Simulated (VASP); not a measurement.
# Shielding tensors and field gradients of CaO (Lime)

Aim: NMR shielding tensors and field gradients of CaO (Lime). The cell is of the rock-salt type, one of the forms listed for this formula. The start is a cell from a database of measured crystal structures.

Program: VASP 6.6.1. Level of theory: PBE; plane waves and PAW (Ca_sv, O), in the first sound run; inputs show where later runs differ. Results are calculated unless marked as measured.

### Step 1. Starting point

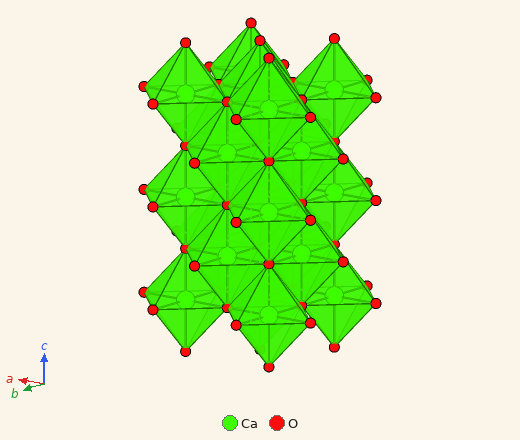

Start, viewed from a free direction; calcium green, oxygen red. 1×1×2 cells are drawn. This picture shows the conventional cell, with its axes. Some periodic images of atoms are drawn too.

As a file:

```cif
data_structure
_symmetry_space_group_name_H-M 'Fm-3m'
_symmetry_Int_Tables_number 225
_cell_length_a 4.8130
_cell_length_b 4.8130
_cell_length_c 4.8130
_cell_angle_alpha 90.000
_cell_angle_beta 90.000
_cell_angle_gamma 90.000
_cell_volume 111.49
loop_
_atom_site_label
_atom_site_type_symbol
_atom_site_symmetry_multiplicity
_atom_site_Wyckoff_symbol
_atom_site_fract_x
_atom_site_fract_y
_atom_site_fract_z
_atom_site_occupancy
Ca1 Ca 4 a 0.00000 0.00000 0.00000 1
O1 O 4 b 0.50000 0.00000 0.00000 1
```

### Step 2. Ground state

A ground-state run shows first whether the cell has a gap, which the response steps need; its size sets how fine their mesh has to be.

File INCAR:

```
SYSTEM = CaO
PREC = Accurate
ENCUT = 520
EDIFF = 1E-07
NELM = 100
ISMEAR = 0
SIGMA = 0.01
LREAL = .FALSE.
ALGO = Normal
GGA = PE
NBANDS = 14
LORBIT = 11
LWAVE = .FALSE.
LCHARG = .FALSE.
KPAR = 4
```

File POSCAR:

```
CaO
1.0
    0.0000000000      2.4065000000      2.4065000000
    2.4065000000      0.0000000000      2.4065000000
    2.4065000000      2.4065000000      0.0000000000
Ca O
1 1
Direct
    0.0000000000      0.0000000000      0.0000000000
    0.5000000000      0.5000000000      0.5000000000
```

File KPOINTS:

```
Automatic mesh
0
Gamma
7 7 7
0 0 0
```

Potentials, in the order of the species: Ca_sv and O (PBE family, release 64).

On the command line:

```
$ mpirun -np 4 vasp_std
```

Log:

```text
[banner, memory and clock lines left out]
running    4 mpi-ranks, on    1 nodes
 distrk:  each k-point on    1 cores,    4 groups
 distr:  one band on    1 cores,    1 groups

 POSCAR found type information on POSCAR CaO
 POSCAR found :  2 types and       2 ions
 LDA part: xc-table for (Slater+PW92), standard interpolation
 POSCAR, INCAR and KPOINTS ok, starting setup
 FFT: planning ... GRIDC
 FFT: planning ... GRID_SOFT
 FFT: planning ... GRID
 WAVECAR not read
 entering main loop
       N       E                     dE             d eps       ncg     rms          rms(c)
DAV:   1     0.128221648603E+03    0.12822E+03   -0.83571E+03   560   0.117E+03
DAV:   2    -0.880444442294E+01   -0.13703E+03   -0.12841E+03   730   0.305E+02
DAV:   3    -0.143382543672E+02   -0.55338E+01   -0.55019E+01   598   0.642E+01
DAV:   4    -0.145131637504E+02   -0.17491E+00   -0.17472E+00   880   0.943E+00
DAV:   5    -0.145141993992E+02   -0.10356E-02   -0.10356E-02   598   0.847E-01    0.857E+00
DAV:   6    -0.128636819154E+02    0.16505E+01   -0.58563E+00   584   0.236E+01    0.363E+00
DAV:   7    -0.128047780815E+02    0.58904E-01   -0.54498E-01   684   0.734E+00    0.178E+00
DAV:   8    -0.128026106084E+02    0.21675E-02   -0.74302E-02   640   0.295E+00    0.337E-01
DAV:   9    -0.128019326873E+02    0.67792E-03   -0.80036E-03   712   0.658E-01    0.121E-01
DAV:  10    -0.128027030822E+02   -0.77039E-03   -0.11598E-03   592   0.366E-01    0.641E-02
DAV:  11    -0.128026438658E+02    0.59216E-04   -0.13489E-04   786   0.134E-01    0.694E-03
DAV:  12    -0.128026446440E+02   -0.77816E-06   -0.13710E-05   582   0.332E-02    0.577E-03
DAV:  13    -0.128026441074E+02    0.53666E-06   -0.18590E-06   776   0.126E-02    0.634E-04
DAV:  14    -0.128026441427E+02   -0.35367E-07   -0.76872E-08   398   0.305E-03
   1 F= -.12802644E+02 E0= -.12802644E+02  d E =-.652772E-62
```

Wall time 2.4 s (4 MPI ranks of Intel Xeon 6975P-C (Granite Rapids), shared host); peak memory 0.58 GiB; 7.9 s of CPU time.

The logs omit lines about the potential files and the build; timing stands in the text.

OUTCAR, selected parts (step 2):

```text
ion  position               nearest neighbor table
   1  0.000  0.000  0.000-   2 2.41   2 2.41   2 2.41   2 2.41   2 2.41   2 2.41
   2  0.500  0.500  0.500-   1 2.41   1 2.41   1 2.41   1 2.41   1 2.41   1 2.41

  LATTYP: Found a face centered cubic cell.
 ALAT       =     4.8130000000

 Subroutine GETGRP returns: Found 48 space group operations
 (whereof 48 operations were pure point group operations)

The static configuration has the point symmetry O_h .

 Found     20 irreducible k-points:

   k-points           NKPTS =     20   k-points in BZ     NKDIM =     20   number of bands    NBANDS=     14

   dimension x,y,z NGX =    28 NGY =   28 NGZ =   28
   dimension x,y,z NGXF=    56 NGYF=   56 NGZF=   56

   ENCUT  =  520.0 eV  38.22 Ry    6.18 a.u.   6.33  6.33  6.33*2*pi/ulx,y,z

   NELECT =      16.0000    total number of electrons

 k-points in reciprocal lattice and weights: Automatic mesh
   0.00000000  0.00000000  0.00000000       0.003
   0.14285714  0.00000000  0.00000000       0.023
   0.28571429  0.00000000  0.00000000       0.023
   0.42857143  0.00000000  0.00000000       0.023
   0.14285714  0.14285714  0.00000000       0.017
   0.28571429  0.14285714  0.00000000       0.070
   0.42857143  0.14285714  0.00000000       0.070
  -0.42857143  0.14285714  0.00000000       0.070
  -0.28571429  0.14285714  0.00000000       0.070
[...]
-0.42857143  0.42857143  0.14285714       0.070
  -0.28571429  0.42857143  0.14285714       0.070

 average (electrostatic) potential at core
       1 -44.0284       2 -70.2291

 E-fermi :   2.4417

 k-point     1 :       0.0000    0.0000    0.0000
  band No.  band energies     occupation
    ...
      4     -16.0940      2.00000
      5     -13.1982      2.00000
      6       2.3263      2.00000
      7       2.3263      2.00000
      8       2.3263      2.00000
      9       7.0060      0.00000
     10       8.5411      0.00000
     11       8.5411      0.00000
     12       8.5411      0.00000
     13      10.0395      0.00000
    ...

 k-point     2 :       0.1429    0.0000    0.0000
  band No.  band energies     occupation
    ...
      4     -16.1041      2.00000
      5     -12.9229      2.00000
      6       1.6585      2.00000
      7       2.0604      2.00000
      8       2.0604      2.00000
      9       7.8656      0.00000
     10       8.5031      0.00000
     11       8.8811      0.00000
     12       8.8811      0.00000
     13      10.5078      0.00000
    ...

 k-point     3 :       0.2857    0.0000    0.0000
  band No.  band energies     occupation
    ...
      4     -16.1268      2.00000
      5     -12.4136      2.00000
      6       0.5301      2.00000
      7       1.5417      2.00000
      8       1.5417      2.00000
      9       8.6730      0.00000
     10       9.5475      0.00000
     11       9.7303      0.00000
     12       9.7303      0.00000
     13      11.5684      0.00000
    ...

  Total        0.3109794      0.3109794      0.3109794      0.0000000      0.0000000     -0.0000000
  in kB       17.8753544     17.8753544     17.8753544      0.0000000      0.0000000     -0.0000000
  external PRESSURE =      17.8753544 kB  Pullay stress =       0.0000000 kB

  energy-cutoff  :      520.00
  volume of cell :       27.87
      direct lattice vectors                 reciprocal lattice vectors
     0.000000000  2.406500000  2.406500000    -0.207770621  0.207770621  0.207770621
     2.406500000  0.000000000  2.406500000     0.207770621 -0.207770621  0.207770621
     2.406500000  2.406500000  0.000000000     0.207770621  0.207770621 -0.207770621

 POSITION                                       TOTAL-FORCE (eV/Angst)
 -----------------------------------------------------------------------------------
      0.00000      0.00000      0.00000         0.000000      0.000000      0.000000
      2.40650      2.40650      2.40650        -0.000000      0.000000     -0.000000
 -----------------------------------------------------------------------------------
    total drift:                                0.000000      0.000000      0.000000

  FREE ENERGIE OF THE ION-ELECTRON SYSTEM (eV)
  ---------------------------------------------------
  free  energy   TOTEN  =       -12.8026441427 eV

  energy  without entropy=      -12.8026441427  energy(sigma->0) =      -12.80264414

 total charge
# of ion       s       p       d       tot
------------------------------------------
    1        2.041   5.881   0.299   8.220
    2        1.550   3.451   0.000   5.001
--------------------------------------------------
tot          3.590   9.332   0.299  13.221

[... 3 further parts left out ...]
```

The gap is read on the k-mesh alone, so it is an upper bound where the band edges lie off the mesh.

Numbers from this step:

| Quantity | Value |
| --- | --- |
| free energy (TOTEN) | -12.80 eV |
| Fermi energy | 2.442 eV |
| pressure | 1.788 GPa |
| gap on the k-mesh | 3.729 eV |
| least direct gap on the k-mesh | 4.105 eV |

The cell has a gap of 3.73 eV on this mesh.

(Continued in part 2 of 3.)

[Lines on the potential files, build, host, timing and source positions are cut from VASP's logs without a mark.]

[Logs are printed without paths, hosts, clocks, repeated set-up lines and the standing remarks that a program may print on its own settings, such as how far it seeks lower states.]

[Hosts, paths, dates, database ids (printed as entryN), source tags and the programs' standing remarks are cut or masked in the printed files.]
